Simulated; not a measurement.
# The vacancy V_N (site 2) in Si3N4 (P6_3/m) at charge 0

One charge state (0) of a vacancy in Si3N4 (P6_3/m), run in a cell of 126 host atoms with 1 N taken out.

Program: an electronic-structure code. Level of theory: plane-wave PAW DFT, PBEsol; relaxation and single points of a defect supercell. Results are calculated unless marked as measured.

## (1) Set-up

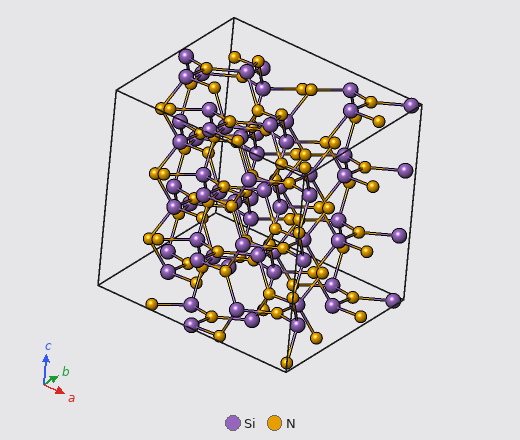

The cell as given, slightly off an axis (silicon purple, nitrogen orange). Some periodic images of atoms are drawn too.

The cell holds 125 atoms: 54 Si and 71 N. Its edges and angles: a = 13.206 Å, b = 13.206 Å, c = 8.731 Å, α = 90.0°, β = 90.0°, γ = 120.0°. It derives from Si3N4 (space group P6_3/m). Nearest the centre at fractional (0.333, 0.333, 0.583): Si52 at 1.73 Å, Si56 at 1.73 Å, Si44 at 1.73 Å, N75 at 2.78 Å, N66 at 2.78 Å, N82 at 2.78 Å, N78 at 2.85 Å, N120 at 2.85 Å.

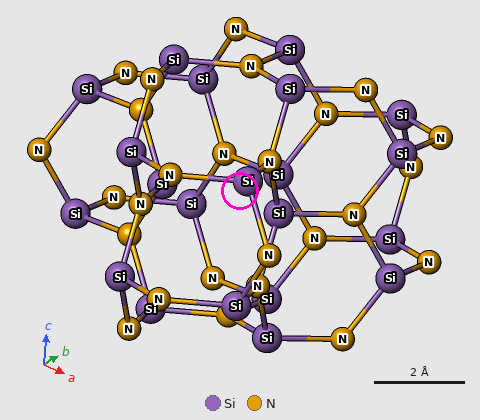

The atoms within 5 Å of the centre. A ring marks the centre wherever it is empty.

Screening for the image-charge correction: ε∞ = (4.29, 4.29, 4.37), ε0 = (8.29, 8.29, 8.25), from a response run on this crystal (DFPT, PBEsol) at that run's own cell.

The cell's shortest repeat is 8.7 Å.

The total moment is held at 1 μB.

## (2) Relaxing the atoms, PBEsol

Random displacements of about 0.05 Å break the site symmetry at the start, so that the relaxation can reach a distorted minimum if there is one. Forces are taken at one point at (¼, ¼, ¼). The electron count is odd, so at least one spin is unpaired; this run locks the moment at 1 μB.

Input file q0_M1.relax/input.yaml:

```yaml
crystal:
  lattice:
    - [11.43668588, 6.60297367, 0.0]
    - [-11.43668588, 6.60297367, 0.0]
    - [0.0, 0.0, 2.91025578]
  atoms:
    - { symbol: Si, position: [0.01950046, 0.80655545, 0.75] }
    - { symbol: Si, position: [0.3528338, 0.47322211, 0.75] }
    - { symbol: Si, position: [0.68616713, 0.13988878, 0.75] }
    - { symbol: Si, position: [0.21294502, 0.01950046, 0.25] }
    - { symbol: Si, position: [0.54627835, 0.68616713, 0.25] }
    - { symbol: Si, position: [0.87961168, 0.3528338, 0.25] }
    - { symbol: Si, position: [0.13988878, 0.45372165, 0.25] }
    - { symbol: Si, position: [0.47322211, 0.12038832, 0.25] }
    - { symbol: Si, position: [0.80655545, 0.78705498, 0.25] }
    - { symbol: Si, position: [0.19344455, 0.21294502, 0.75] }
    - { symbol: Si, position: [0.52677789, 0.87961168, 0.75] }
    - { symbol: Si, position: [0.86011122, 0.54627835, 0.75] }
    - { symbol: Si, position: [0.12038832, 0.6471662, 0.75] }
    - { symbol: Si, position: [0.45372165, 0.31383287, 0.75] }
    - { symbol: Si, position: [0.78705498, 0.98049954, 0.75] }
    - { symbol: Si, position: [0.31383287, 0.86011122, 0.25] }
    - { symbol: Si, position: [0.6471662, 0.52677789, 0.25] }
    - { symbol: Si, position: [0.98049954, 0.19344455, 0.25] }
    - { symbol: "N", position: [0.0, 0.66666667, 0.75] }
    - { symbol: "N", position: [0.33333333, 0.33333333, 0.75] }
    - { symbol: "N", position: [0.66666667, 0.0, 0.75] }
    - { symbol: "N", position: [0.0, 0.33333333, 0.25] }
    - { symbol: "N", position: [0.33333333, 0.0, 0.25] }
    - { symbol: "N", position: [0.66666667, 0.66666667, 0.25] }
    - { symbol: "N", position: [0.21345843, 0.45653274, 0.75] }
    - { symbol: "N", position: [0.54679176, 0.12319941, 0.75] }
    - { symbol: "N", position: [0.8801251, 0.78986608, 0.75] }
    - { symbol: "N", position: [0.09025902, 0.8801251, 0.25] }
    - { symbol: "N", position: [0.42359235, 0.54679176, 0.25] }
    - { symbol: "N", position: [0.75692569, 0.21345843, 0.25] }
    - { symbol: "N", position: [0.12319941, 0.57640765, 0.25] }
    - { symbol: "N", position: [0.45653274, 0.24307431, 0.25] }
    - { symbol: "N", position: [0.78986608, 0.90974098, 0.25] }
    - { symbol: "N", position: [0.21013392, 0.09025902, 0.75] }
    - { symbol: "N", position: [0.54346726, 0.75692569, 0.75] }
    - { symbol: "N", position: [0.87680059, 0.42359235, 0.75] }
    - { symbol: "N", position: [0.1198749, 0.21013392, 0.25] }
    - { symbol: "N", position: [0.45320824, 0.87680059, 0.25] }
    - { symbol: "N", position: [0.78654157, 0.54346726, 0.25] }
    - { symbol: "N", position: [0.24307431, 0.78654157, 0.75] }
    - { symbol: "N", position: [0.57640765, 0.45320824, 0.75] }
    - { symbol: "N", position: [0.90974098, 0.1198749, 0.75] }
  supercell: [1, 1, 3]
  defects: [{ vacancy: 61 }]
basis:
  ecutwfc: 420
  xc_grid: 2
hamiltonian:
  xc: pbesol
  pseudopotentials: { kind: paw, paw: { folder: soft_1 }, xc_functional: pbe }
kpoints:
  mp_grid: { grid: [1, 1, 1], shift: [0.25, 0.25, 0.25] }
magnetization:
  spin_polarized: true
  initial_magnetization: 1
  spin_locking: { lock_magnetization: hard }
scf:
  occupations: { method: fixed }
  max_iter: 100
output:
  forces: true
  charged_corrections: { epsilon: [4.29, 4.29, 4.37], static_epsilon: [8.29, 8.29, 8.25] }
relax:
  f_tol: 0.02
  max_steps: 80
  random_displacement: { amplitude: 0.05, seed: 9977 }
checkpoint:
  write: "../q0_M1.relax.run"
  compress: false
  write_wavefunctions: true
  write_every: 100000
```

Command:

```console
dft run input.yaml --threads 8 --pin off --max-ram 22609MiB --backend cpu --events-out ev --progress --plain --runs-dir out
```

Numbers of over 12 decimals in the logs are rounded to 6 here.

Output:

```text
[... repeated set-up lines and file paths are left out, and long positions are rounded to six places ...]
Engine: dft, aarch64-unknown-linux-gnu
Pseudopotentials: kind: paw
Pseudopotential: Si, paw, valence charge 4, recommended cutoff 420 eV (normal), soft_1/Si.paw
Pseudopotential: N, paw, valence charge 5, recommended cutoff 420 eV (normal), soft_1/N.paw
Functional definition: PBEsol
  exchange = pbesol_x
  correlation = pbesol_c
Crystal: 125 atoms, lattice volume = 1318.628 Å³
Basis set: ecut = 420 eV, 25805 PW (Γ), exchange–correlation on 180×180×120 points (8 copies of the dense FFT grid, shifted against one another)
Bands: 411, of which v1, the nominal top of the filled ones, is band 286 counted from 1 (285 counted from 0)
Symmetry: 1 space group operations
k-points: 1
Non-local potential: Si, projectors of the file, l = 0: 2, l = 1: 2, l = 2: 1
Non-local potential: N, projectors of the file, l = 0: 2, l = 1: 2, l = 2: 1
PAW form: soft (Blöchl's): semilocal exchange-correlation on the pseudo side does not see the compensation charge
PAW frozen core: Si, regenerated for the run's functional, and the local potential with it (the file was generated under x = pbe(κ = 0.804, μ = 0.219515), c = pbe(β = 0.066725))
PAW frozen core: N, regenerated for the run's functional, and the local potential with it (the file was generated under x = pbe(κ = 0.804, μ = 0.219515), c = pbe(β = 0.066725))
PAW one-centre angular grid: Si, 110 points (default); XC on 64 Gauss nodes
PAW one-centre angular grid: N, 110 points (default); XC on 64 Gauss nodes
Initial density: superposition of atomic densities (chi_scale 0.1, normalization cell, long waves kept (reshape's long-wave potential 0.18 eV rms))
Starting moments: Σ|m| = 1 μB on 125 of 125 sites
Initial wavefunctions: pseudopotential atomic-orbital guess
Functional: x = pbesol(κ = 0.804, μ = 0.123457), c = pbesol(β = 0.046)
SCF iter   1: F=—  HF=-60669.481419 eV  |F-HF|=—  |Δ(HF+E_count)|=         —  Δρ=7.35e-2 (↑7.32e-2 ↓7.35e-2)  dr2=2.98e2  dr2_m=9.46e-2  M=1.000 μB ∫|m|=1.022 μB  β_m=0.30  ethr=3.10e-3  ⟨swp⟩=6.0  Hψ=3270  notcnv=0  defer=244
preconditioner: auto → Resta (q_TF=auto, 2.373 Å⁻¹)  ε∞=3.6  [insulator: Δε(μ)=0.134 eV  Ē_g=15.291 eV  n_scr=282 (ndim 8)  ℏωp=24.4 eV  f_vac=0.010  ε∞_Penn≈3.6]
spin=Collinear: Resta preconditioning applied to the charge; magnetization (m = ρ↑ − ρ↓) channel mixes plain (no charge-response kernel on spin).
SCF iter   2: F=—  HF=-60597.196399 eV  |F-HF|=—  |Δ(HF+E_count)|=    7.23e1  Δρ=3.75e-2 (↑3.73e-2 ↓3.75e-2)  dr2=7.51e1  dr2_m=4.91e-2  M=1.000 μB ∫|m|=1.022 μB  β_m=0.44  ethr=3.10e-3  ⟨swp⟩=3.0  Hψ=1424  notcnv=0  defer=247
SCF iter   3: F=—  HF=-60576.083206 eV  |F-HF|=—  |Δ(HF+E_count)|=    2.11e1  Δρ=1.39e-2 (↑1.39e-2 ↓1.39e-2)  dr2=5.26e0  dr2_m=7.93e-3  M=1.000 μB ∫|m|=1.090 μB  β_m=0.70  ethr=3.10e-3  ⟨swp⟩=3.0  Hψ=1282  notcnv=0  defer=246
SCF iter   4: F=—  HF=-60575.197698 eV  |F-HF|=—  |Δ(HF+E_count)|=   8.86e-1  Δρ=1.33e-3 (↑1.33e-3 ↓1.33e-3)  dr2=1.14e-1  dr2_m=1.88e-4  M=1.000 μB ∫|m|=1.154 μB  β_m=0.77  ethr=9.21e-4  ⟨swp⟩=3.5  Hψ=1002  notcnv=0  defer=247
SCF iter   5: F=—  HF=-60575.231062 eV  |F-HF|=—  |Δ(HF+E_count)|=   3.34e-2  Δρ=6.73e-4 (↑6.04e-4 ↓6.73e-4)  dr2=2.41e-2  dr2_m=6.39e-5  M=1.000 μB ∫|m|=1.081 μB  β_m=0.83  ethr=2.00e-5  ⟨swp⟩=3.0  Hψ=1006  notcnv=0  defer=247
SCF iter   6: F=—  HF=-60575.242568 eV  |F-HF|=—  |Δ(HF+E_count)|=   1.15e-2  Δρ=3.81e-4 (↑3.55e-4 ↓3.81e-4)  dr2=7.93e-3  dr2_m=9.66e-6  M=1.000 μB ∫|m|=1.074 μB  β_m=0.80  ethr=4.21e-6  ⟨swp⟩=3.0  Hψ=1141  notcnv=0  defer=247
SCF iter   7: F=—  HF=-60575.244702 eV  |F-HF|=—  |Δ(HF+E_count)|=   2.13e-3  Δρ=7.53e-5 (↑7.53e-5 ↓6.71e-5)  dr2=4.58e-4  dr2_m=4.13e-6  M=1.000 μB ∫|m|=1.074 μB  β_m=0.90  ethr=1.39e-6  ⟨swp⟩=2.0  Hψ=1161  notcnv=0  defer=247
SCF iter   8: F=—  HF=-60575.245567 eV  |F-HF|=—  |Δ(HF+E_count)|=   8.64e-4  Δρ=1.20e-4 (↑1.20e-4 ↓5.03e-5)  dr2=4.69e-4  dr2_m=2.89e-5  M=1.000 μB ∫|m|=1.073 μB  β_m=0.90  ethr=8.03e-8  ⟨swp⟩=2.0  Hψ=1153  notcnv=0  defer=247
SCF iter   9: F=—  HF=-60575.245597 eV  |F-HF|=—  |Δ(HF+E_count)|=   3.04e-5  Δρ=4.94e-5 (↑4.94e-5 ↓1.52e-5)  dr2=8.02e-5  dr2_m=5.57e-6  M=1.000 μB ∫|m|=1.074 μB  β_m=0.79  ethr=8.03e-8  ⟨swp⟩=2.0  Hψ=1029  notcnv=0  defer=247
SCF iter  10: F=-60575.245611 eV  HF=-60575.245611 eV  |F-HF|=4.88e-7  |Δ(HF+E_count)|=   1.45e-5  Δρ=1.01e-5 (↑9.96e-6 ↓1.01e-5)  dr2=5.64e-6  dr2_m=2.57e-8  M=1.000 μB ∫|m|=1.074 μB  ethr=1.75e-9  ⟨swp⟩=3.0  Hψ=2413  notcnv=0
SCF 1 converged in 10 iterations: F = -60575.245611 eV  dr2 = 5.64e-6
  greatest PAW one-centre occupation: 0.801 electrons in one spin orbital (limit 2), on the N atom at site 74 (counted from 0), in its partial waves of l = 0
relax step   1: F+E_penalty+E_count = -60575.24561090 eV  Δ(F+E_penalty+E_count) = +0.000e0 eV  max|allowed force component| = 3.348e0 eV/Å  Δτ_max = 0.0000 Å  (10 SCF iters, dr2 threshold 1.00e-5 eV, accepted)
[... the SCF cycles and remarks between the steps are left out from here to the last step ...]
relax step   2: F+E_penalty+E_count = -60578.71876626 eV  Δ(F+E_penalty+E_count) = -3.473e0 eV  max|allowed force component| = 1.788e0 eV/Å  Δτ_max = 0.1065 Å  (6 SCF iters, dr2 threshold 1.00e-4 eV, accepted)
relax step   3: F+E_penalty+E_count = -60580.42930404 eV  Δ(F+E_penalty+E_count) = -1.711e0 eV  max|allowed force component| = 3.598e-1 eV/Å  Δτ_max = 0.1595 Å  (6 SCF iters, dr2 threshold 1.00e-4 eV, accepted)
relax step   4: F+E_penalty+E_count = -60580.48750658 eV  Δ(F+E_penalty+E_count) = -5.820e-2 eV  max|allowed force component| = 1.065e-1 eV/Å  Δτ_max = 0.0147 Å  (5 SCF iters, dr2 threshold 8.09e-6 eV, accepted)
relax step   5: F+E_penalty+E_count = -60580.45091485 eV  Δ(F+E_penalty+E_count) = +3.659e-2 eV  max|allowed force component| = 7.060e-1 eV/Å  Δτ_max = 0.1337 Å  (8 SCF iters, dr2 threshold 7.09e-7 eV, rejected (line search))
relax step   6: F+E_penalty+E_count = -60580.50251391 eV  Δ(F+E_penalty+E_count) = -1.501e-2 eV  max|allowed force component| = 5.475e-2 eV/Å  Δτ_max = 0.0327 Å  (8 SCF iters, accepted)
relax step   7: F+E_penalty+E_count = -60580.49347615 eV  Δ(F+E_penalty+E_count) = +9.038e-3 eV  max|allowed force component| = 4.439e-1 eV/Å  Δτ_max = 0.1000 Å  (8 SCF iters, rejected (line search))
relax step   8: F+E_penalty+E_count = -60580.51135662 eV  Δ(F+E_penalty+E_count) = -8.843e-3 eV  max|allowed force component| = 4.618e-2 eV/Å  Δτ_max = 0.0500 Å  (8 SCF iters, accepted)
relax step   9: F+E_penalty+E_count = -60580.51373040 eV  Δ(F+E_penalty+E_count) = -2.374e-3 eV  max|allowed force component| = 5.211e-2 eV/Å  Δτ_max = 0.0287 Å  (7 SCF iters, dr2 threshold 5.64e-7 eV, accepted)
relax step  10: F+E_penalty+E_count = -60580.51070793 eV  Δ(F+E_penalty+E_count) = +3.022e-3 eV  max|allowed force component| = 1.260e-1 eV/Å  Δτ_max = 0.0334 Å  (7 SCF iters, dr2 threshold 1.93e-6 eV, rejected (line search))
relax step  11: F+E_penalty+E_count = -60580.51421813 eV  Δ(F+E_penalty+E_count) = -4.877e-4 eV  max|allowed force component| = 3.298e-2 eV/Å  Δτ_max = 0.0085 Å  (8 SCF iters, accepted)
relax step  12: F+E_penalty+E_count = -60580.51434115 eV  Δ(F+E_penalty+E_count) = -1.230e-4 eV  max|allowed force component| = 7.885e-3 eV/Å  Δτ_max = 0.0039 Å  (6 SCF iters, dr2 threshold 4.35e-7 eV, accepted)
iter 1 solved again at ethr=2.43e-12 eV; its pass at ethr=3.10e-3 eV (dr2=1.39e-8 eV) is discarded
SCF iter   1: F=—  HF=-60580.514341 eV  |F-HF|=—  |Δ(HF+E_count)|=         —  Δρ=5.80e-7 (↑5.46e-7 ↓5.80e-7)  dr2=1.38e-8  dr2_m=3.20e-10  M=1.000 μB ∫|m|=1.064 μB  β_m=0.30  ethr=2.43e-12  ⟨swp⟩=2.0  Hψ=2398  notcnv=0  defer=240
SCF iter   2: F=-60580.514341 eV  HF=-60580.514341 eV  |F-HF|=2.31e-9  |Δ(HF+E_count)|=  1.53e-10  Δρ=3.54e-7 (↑3.39e-7 ↓3.54e-7)  dr2=5.10e-9  dr2_m=2.07e-10  M=1.000 μB ∫|m|=1.064 μB  ethr=2.41e-12  ⟨swp⟩=3.0  Hψ=1385  notcnv=0
SCF 13 converged in 2 iterations: F = -60580.514341 eV  dr2 = 5.10e-9
relax step  13: F+E_penalty+E_count = -60580.51434115 eV  Δ(F+E_penalty+E_count) = -4.227e-9 eV  max|allowed force component| = 7.886e-3 eV/Å  Δτ_max = 0.0000 Å  (2 SCF iters, accepted)
NSCF: frozen V_eff on 1 k-points
the band table was solved once a step of the walk had ended and its energy, with any forces and stress, was formed, with the checks that follow a solve (4358 applications of the Hamiltonian). They found nothing against the state; [...]
SCF converged after 2 iterations
Magnetization: 1.0000 μB (286.0000 up, 285.0000 down)
Absolute magnetization: 1.0666 μB (∫|ρ↑−ρ↓|, with the PAW one-centre terms)
Spin contamination: 0.0026 ħ² per cell (⟨S²⟩ above its minimum at these occupations)
Per-site moments (μB) at R_I (Å): [(0.000400828, 0.713270), (0.000253984, 0.714763), (2.9622730389918087e-5, 0.716260), [... 122 left out ...]
Free energy (F): -60580.514341 eV
Harris-Foulkes:  -60580.514341 eV  (|F-HF|=2.31e-9)
Internal energy: -60580.514341 eV  (E = F + TS)
E sigma→0 (E₀):  -60580.514341 eV
Fermi energy:    9.847246 (↑ 9.847246, ↓ 7.826766) eV
--- Per-component energies (eV) ---
  E_band       = 457.078274
  E_kinetic    = 11805.168991
  E_local      = -18137.165271  (includes V_loc(G=0)·N_el)
  E_nonlocal   = 3635.426534
  E_hartree    = 6389.621101
  E_xc         = -7310.071749
  E_vxc        = -8050.253107  (∫ρ·V_xc dr)
  E_paw        = -35669.573575  (= ΣΔE_a)
  E_vpaw       = -1575.405365  (= ΣTr[D̂ρ^β])
  E_aug_tail   = 0.063453  (compensation charges beyond the density's cutoff)
  E_ewald      = -21297.683118
  E_core_change = 3.699294  (= ΣΔE_core)
  E_smearing   = -0.000000  (= −TS)
  E_closure    = -0.000000  (closes the sum)
  Σ components = -60580.514341   (vs F -60580.514341, Δ=0.00e0)
--- Forces (eV/Å), atoms counted from 1 ---
  atom   1  Si    -0.00053313    -0.00063828     0.00012929
  atom   2  Si    -0.00116650    -0.00016778    -0.00013803
  [... 41 atoms left out ...]
  atom  44  Si     0.00081422     0.00349334     0.00006696
  [... 7 atoms left out ...]
  atom  52  Si     0.00173231    -0.00684312     0.00020248
  [... 3 atoms left out ...]
  atom  56  Si     0.00439433    -0.00086564     0.00082361
  [... 9 atoms left out ...]
  atom  66  N      0.00153637     0.00185881    -0.00004601
  [... 6 atoms left out ...]
  atom  73  N     -0.00249800     0.00398233    -0.00141162
  [... 1 atom left out ...]
  atom  75  N     -0.00788613     0.00211065    -0.00052294
  [... 2 atoms left out ...]
  atom  78  N      0.00189229     0.00143202     0.00242309
  [... 3 atoms left out ...]
  atom  82  N      0.00100252    -0.00272950    -0.00010235
  [... 32 atoms left out ...]
  atom 115  N     -0.00302116     0.00400237     0.00099349
  [... 4 atoms left out ...]
  atom 120  N      0.00191495     0.00143518    -0.00226827
  [... 5 atoms left out ...]
  max |Σ_I F_I| component: 5.49e-6 eV/Å
--- Band table (eV) ---
  k-point 0 ↑: bands = ["-9.8651", "-9.7026", "-9.6804", "-9.2303", [... 403 left out ...] "17.0554", "17.0765", "17.0962", "17.1187"]
  k-point 0 ↓: bands = ["-9.8605", "-9.7000", "-9.6722", "-9.2269", [... 403 left out ...] "17.0672", "17.0865", "17.1051", "17.1309"]
--- Relaxed structure (13 steps of the walk, 10 accepted, 0 SCFs on fresh bases) ---
  F+E_penalty+E_count = -60580.51434115 eV   max|allowed force component| = 7.886e-3 eV/Å
  atoms:
    - { symbol: Si, position: [0.018731, 0.803975, 0.248786] }
    - { symbol: Si, position: [0.353523, 0.475758, 0.249678] }
    [... 41 atoms left out ...]
    - { symbol: Si, position: [0.361673, 0.475374, 0.582905] }
    [... 7 atoms left out ...]
    - { symbol: Si, position: [0.196982, 0.206925, 0.582891] }
    [... 3 atoms left out ...]
    - { symbol: Si, position: [0.431693, 0.316182, 0.582905] }
    [... 9 atoms left out ...]
    - { symbol: N, position: [0.217968, 0.453661, 0.582892] }
    [... 6 atoms left out ...]
    - { symbol: N, position: [0.447701, 0.243765, 0.419299] }
    [... 1 atom left out ...]
    - { symbol: N, position: [0.198825, 0.076878, 0.582893] }
    [... 2 atoms left out ...]
    - { symbol: N, position: [0.122704, 0.210615, 0.418191] }
    [... 3 atoms left out ...]
    - { symbol: N, position: [0.571273, 0.451625, 0.582916] }
    [... 32 atoms left out ...]
    - { symbol: N, position: [0.447722, 0.243785, 0.746520] }
    [... 4 atoms left out ...]
    - { symbol: N, position: [0.122714, 0.210607, 0.747595] }
    [... 5 atoms left out ...]
```

Run time: 6.6 min. Hardware: 8 threads of Arm Neoverse V2, shared host; peak memory 5.5 GiB.

Relaxation path:

```csv
step,energy less that of the first step (eV),largest force component (eV/Å)
1,0.0000,3.3482
2,-3.4732,1.7877
3,-5.1837,0.3598
4,-5.2419,0.1065
5,-5.2053,0.7060
6,-5.2569,0.0547
7,-5.2479,0.4439
8,-5.2657,0.0462
9,-5.2681,0.0521
10,-5.2651,0.1260
11,-5.2686,0.0330
12,-5.2687,0.0079
13,-5.2687,0.0079
```

Relaxation steps 5, 7, 10 were tried and not accepted.

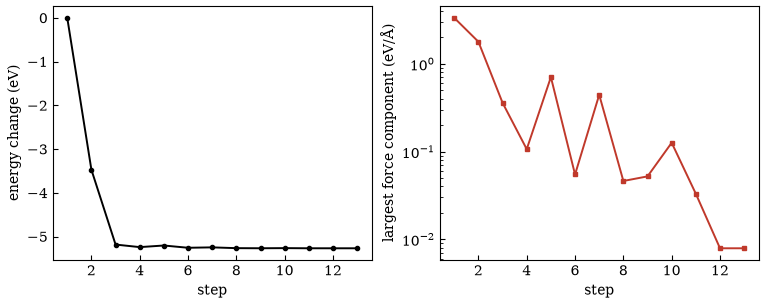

Energy and largest force along the relaxation.

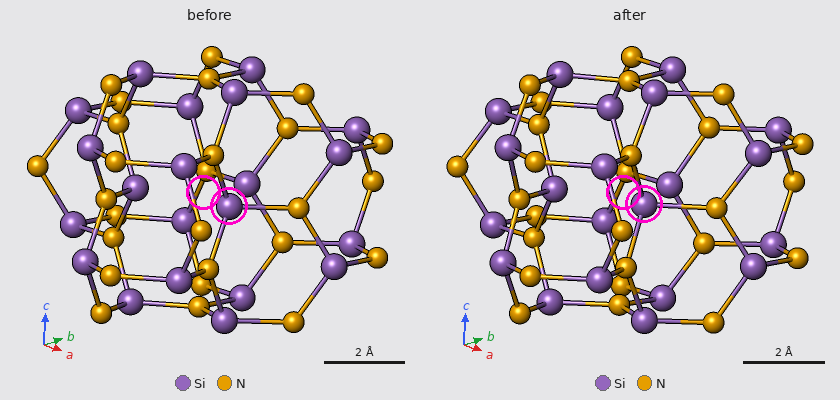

Before and after: the atoms that start within 5 Å of the centre. Si56, which moves most, is ringed if it is among them. A ring with no atom in it marks the empty centre.

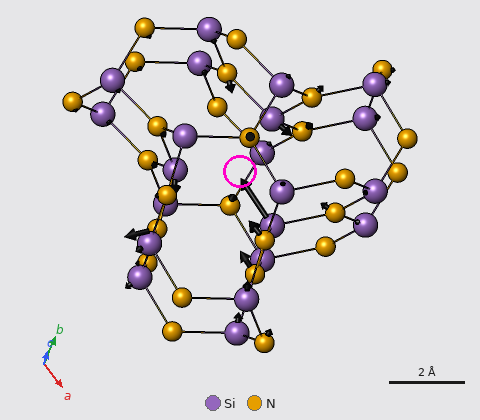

Displacements in the relaxation from the typed sites near the centre, exaggerated, the mean shift taken out; the longest in the cell stands for 0.31 Å. A ring marks the centre wherever it is empty.

The atoms that moved most (Å, from the sites as typed, ahead of the random displacement, the mean shift of all atoms taken out):

```csv
atom,dx,dy,dz,length
Si56,-0.278,-0.132,0.000,0.308
N75,0.025,-0.165,0.000,0.167
N73,-0.108,-0.056,0.027,0.124
N115,-0.108,-0.055,-0.027,0.124
Si52,0.110,-0.018,0.000,0.112
Si44,0.077,0.071,0.000,0.105
N66,0.085,0.009,0.000,0.086
Si91,-0.067,0.014,-0.015,0.070
```

The largest force component ends at 0.0079 eV/Å, within the tolerance of 0.02 eV/Å. The energy fell by 5.27 eV, counted from the randomly displaced start.

The atoms nearest to the centre after the run:

```csv
atom,distance (Å)
Si56,1.426
Si44,1.719
Si52,1.739
N66,2.696
N82,2.721
N115,2.738
N73,2.742
N120,2.813
N78,2.817
N103,2.851
N20,2.858
```

(Continued in part 2 of 2.)

[Logs are printed without paths, hosts, clocks, repeated set-up lines and the standing remarks that a program may print on its own settings, such as how far it seeks lower states.]

[Hosts, paths, dates, database ids (printed as entryN), source tags and the programs' standing remarks are cut or masked in the printed files.]

[A defect's name tells the site on which it was built; relaxed atoms can leave that site.]

[For some hosts the program warned that the k-mesh of the response run may be too coarse for force constants and the static dielectric constant; such warnings are not shown here.]
